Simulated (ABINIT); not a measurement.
# CdS (Greenockite): a self-consistent loop beyond G0W0, cycle by cycle, part 3 of 3

How far does self-consistency move the gap of CdS (Greenockite)?

ABINIT 10.8.3; PBE and many-body steps on it, plane waves. Known limits of the many-body steps: not at the basis limit; no spin-orbit coupling; coarse k mesh.

So far. Step 10 (evGW, cycle 1): Against G0W0 in ABINIT (3×3×2 mesh, 147 bands, screening to 130.6 eV, Godby-Needs plasmon pole), the gap moves by +0.363 eV. Step 13 (evGW, cycle 2): Against the cycle before, the gap moves by +0.025 eV.

## (15) Screening, 3×3×2 mesh, 147 bands, screening to 130.6 eV

This step: RPA screening on PBE from quasiparticle energies, plane waves, norm-conserving pseudopotentials.

run.abi reads:

```
acell 3*1.0 Angstrom
rprim 
  4.137000000025 -0.000000000006 0.000000000000
  -2.068500000008 3.582747095481 0.000000000000
  0.000000000000 0.000000000000 6.714400000000
ntypat 2
znucl 48 16
natom 4
typat 1 1 2 2
xred 
  0.666666666667 0.333333333333 0.000000000000
  0.333333333333 0.666666666667 0.500000000000
  0.666666666667 0.333333333333 0.375000000000
  0.333333333333 0.666666666667 0.875000000000
pp_dirpath "pseudos"
pseudos "Cd.upf, S.upf"
ecut 47
ngkpt 3 3 2
nshiftk 1
shiftk 0 0 0
kptopt 1
chksymbreak 0
istwfk *1
occopt 1
irdwfk 1
optdriver 3
nband 147
ecuteps 4.8
inclvkb 2
awtr 1
symchi 1
irdqps 1
gwcalctyp 10
nqptdm 5
qptdm 
  0.3333333333 0.0000000000 0.0000000000
  0.3333333333 0.3333333333 0.0000000000
  0.0000000000 0.0000000000 0.5000000000
  0.3333333333 0.0000000000 0.5000000000
  0.3333333333 0.3333333333 0.5000000000
indata_prefix "in"
outdata_prefix "out"
tmpdata_prefix "tmp"
```

mrgscr.stdin reads:

```
2
merged
q0_SCR
out_SCR
1
```

Run with:

```
$ OMP_NUM_THREADS=1 mpirun -n 8 abinit run.abi > log; mrgscr < mrgscr.stdin
```

Numbers of over 12 decimals in the logs are rounded to 6 here.

The log of the run:

```text
.Version 10.8.3 of ABINIT. v10.8.2 released Aug 2026.

 Symmetries : space group P6_3 m c (#186); Bravais hP (primitive hexag.)
[... echo of the input left out ...]
== DATASET  1 ==================================================================
-   mpi_nproc: 8, omp_nthreads: 1 (-1 if OMP is not activated)

--- !DatasetInfo
iteration_state: {dtset: 1, }
dimensions: {natom: 4, nkpt: 6, mband: 147, nsppol: 1, nspinor: 1, nspden: 1, mpw: 10374, }
cutoff_energies: {ecut:  47.0, pawecutdg:  -1.0, }
[...]
q-point number  1        q = ( 0.333333, 0.000000, 0.000000) [r.l.u.]
--------------------------------------------------------------------------------
[... chi0 elements left out ...]
  Average fulfillment of the sum rule on Im[epsilon] for q-point    2 :     64.36  [%]

--------------------------------------------------------------------------------
  q-point number  2        q = ( 0.333333, 0.333333, 0.000000) [r.l.u.]
--------------------------------------------------------------------------------
[... chi0 elements left out ...]
  Average fulfillment of the sum rule on Im[epsilon] for q-point    3 :     61.34  [%]

 [... 3 further q-points ...]
```

Run time: 21 s. Hardware: 8 MPI ranks of Arm Neoverse V1, shared host; peak memory 2.1 GiB.

This step gave:

```
plasma frequency                    : 26.84 eV
plane waves in the screening matrix : 325
```

This screening reads the quasiparticle levels of the cycle before.

## (16) evGW, cycle 3

This step: evGW on PBE, plane waves, norm-conserving pseudopotentials.

run.abi: that of step 15 with these lines changed.

```diff
@@ -25,12 +25,10 @@
 irdwfk 1
-optdriver 3
+optdriver 4
 nband 147
-ecuteps 4.8
-inclvkb 2
-awtr 1
-symchi 1
-irdqps 1
 gwcalctyp 10
-nqptdm 5
-qptdm 
+ecutsigx 47
+symsigma 1
+nkptgw 6
+kptgw 
+  0.0000000000 0.0000000000 0.0000000000
   0.3333333333 0.0000000000 0.0000000000
@@ -40,2 +38,13 @@
   0.3333333333 0.3333333333 0.5000000000
+bdgw 
+  11 34
+  11 34
+  11 34
+  11 34
+  11 34
+  11 34
+ecuteps 4.8
+irdscr 1
+ppmodel 1
+irdqps 1
 indata_prefix "in"
```

Run with:

```
$ OMP_NUM_THREADS=1 mpirun -n 8 abinit run.abi > log
```

The log of the run:

```text
.Version 10.8.3 of ABINIT. v10.8.2 released Aug 2026.

 Symmetries : space group P6_3 m c (#186); Bravais hP (primitive hexag.)
[... echo of the input left out ...]
== DATASET  1 ==================================================================
-   mpi_nproc: 8, omp_nthreads: 1 (-1 if OMP is not activated)

--- !DatasetInfo
iteration_state: {dtset: 1, }
dimensions: {natom: 4, nkpt: 6, mband: 147, nsppol: 1, nspinor: 1, nspden: 1, mpw: 10374, }
cutoff_energies: {ecut:  47.0, pawecutdg:  -1.0, }
[...]
.  kptgw no:  4; Maximum DeltaE = (   0.002   0.001) for band index:  4
.  kptgw no:  5; Maximum DeltaE = (   0.002  -0.000) for band index:  5
.  kptgw no:  6; Maximum DeltaE = (   0.001  -0.000) for band index:  8

== END DATASET(S) ==============================================================
================================================================================

 -outvars: echo values of variables after computation  --------
           etotal      0.0000000000E+00
            nband         147
             nkpt           6
          spgroup         186
 [... the other variables as echoed above ...]

 Calculation completed.
```

Elapsed: 2.4 min, on 8 MPI ranks; peak memory 5.1 GiB.

Numbers from this step:

| Item | Value |
| --- | --- |
| quasiparticle gap on the mesh | 2.421 eV |
| gap of the density functional on the mesh | 1.198 eV |
| k of the valence top | 0, 0, 0 |
| k of the conduction bottom | 0, 0, 0 |
| least direct quasiparticle gap on the computed points | 2.421 eV |

Against the cycle before, the gap moves by +0.003 eV.

## (17) The runs together

Times are wall times on 8 MPI ranks of Arm Neoverse V1, shared host, good to a factor of about two. A run's time includes the screening step that it read.

```
           run   mesh  bands  screening cutoff (eV)  DFT gap (eV)  gap on the mesh (eV)  direct (eV)  ε∞ used     time
          G0W0  3×3×2    147                  130.6         1.198                 2.030        2.030    13.57     45 s
evGW0, cycle 1  3×3×2    147                  130.6         1.198                 2.244        2.244    13.57    3 min
evGW0, cycle 2  3×3×2    147                  130.6         1.198                 2.164        2.164    13.57    3 min
evGW0, cycle 3  3×3×2    147                  130.6         1.198                 2.169        2.169    13.57    3 min
 evGW, cycle 1  3×3×2    147                  130.6         1.198                 2.393        2.393     9.16  3.1 min
 evGW, cycle 2  3×3×2    147                  130.6         1.198                 2.418        2.418     8.64  3.1 min
 evGW, cycle 3  3×3×2    147                  130.6         1.198                 2.421        2.421     8.58  3.1 min
```

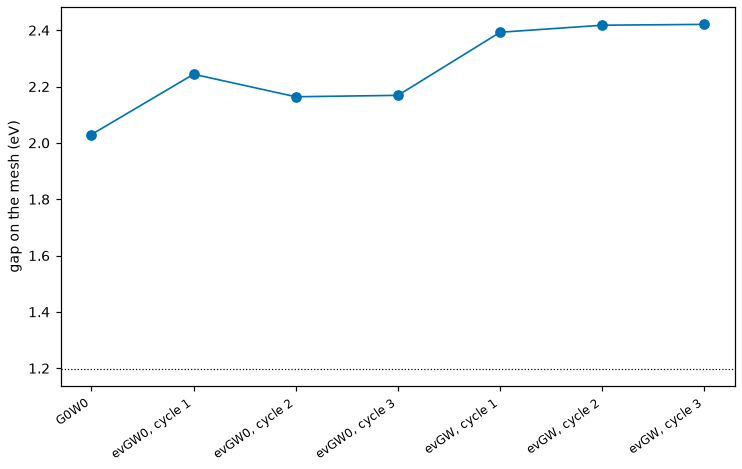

The gap through the cycles; the dotted line is the starting gap.

## (18) What came out

```json
{
  "G0W0": "2.030 eV",
  "evGW0, cycle 1": "2.244 eV",
  "evGW0, cycle 2": "2.164 eV",
  "evGW0, cycle 3": "2.169 eV",
  "evGW, cycle 1": "2.393 eV",
  "evGW, cycle 2": "2.418 eV",
  "evGW, cycle 3": "2.421 eV",
  "known limits": "not at the basis limit; no spin-orbit coupling; coarse k mesh"
}
```

What this shows: Only the bands that the input lists are updated; the others, empty or deep, keep the functional's energies or take a rigid shift. The evGW loop starts from the last levels of evGW0, so its cycles and time come on top of those. evGW0 ends at 2.17 eV, +0.14 eV from G0W0, after 3 cycles that took 7.1 min beside the first screening; the last moved the gap by 0.005 eV. evGW ends at 2.42 eV, +0.39 eV from G0W0, after 3 cycles that took 9.2 min beside the first screening; the last moved the gap by 0.003 eV. The first cycle of evGW0 takes the full correction, without the factor Z, so it overshoots the one-shot value. Against experiment, by evGW, cycle 3: the direct gap of 2.42 eV lies −0.02 eV from the measured 2.44 eV (direct, 2023); the direct gap of 2.42 eV lies −0.18 eV from the measured 2.5963 ± 0.0002 eV (exciton, quoted 2008); the direct gap of 2.42 eV lies −0.16 eV from the measured 2.5809 ± 0.0002 eV (exciton, quoted 2008). An exciton line or allowed optical edge lies below the quasiparticle gap by the binding energy; a forbidden edge can push the onset above it. These are gaps on the mesh, at modest bands and cutoff. The calculation has static nuclei and no excitons; a measured gap holds zero-point and thermal motion, which mostly lowers it. Bands and cutoff are finite, so the gap is not at the basis limit. The miss can reach some tenths of an eV and take either sign; the mesh is an error of its own. The 3×3×2 mesh is coarse for this cell, which bears on the long-range parts of exchange and screening. In the updated screening the q = 0 part is built from Kohn-Sham bands under a rigid shift, the other q from the quasiparticle levels. The many-body steps are scalar-relativistic: spin-orbit coupling is not in them.

[Paths, hosts, dates, memory and timing lines, banners, echoed tables and standing remarks are left out of the program output.]

[Logs are printed without paths, hosts, clocks, repeated set-up lines and the standing remarks that a program may print on its own settings, such as how far it seeks lower states.]

[Runs of the session that timed out or met a known fault of the program may be left out.]

[Hosts, paths, dates, database ids (printed as entryN), source tags and the programs' standing remarks are cut or masked in the printed files.]

[G0W0 gaps are taken among the corrected bands and points alone; a level outside them can change the order at an edge.]

[Where the unnamed code stands beside ABINIT at settings called matched, ABINIT's density can come from a denser mesh and the files from another edition; pairs whose starting gaps differed by over 0.03 eV were left out, so agreement reads better than it is.]
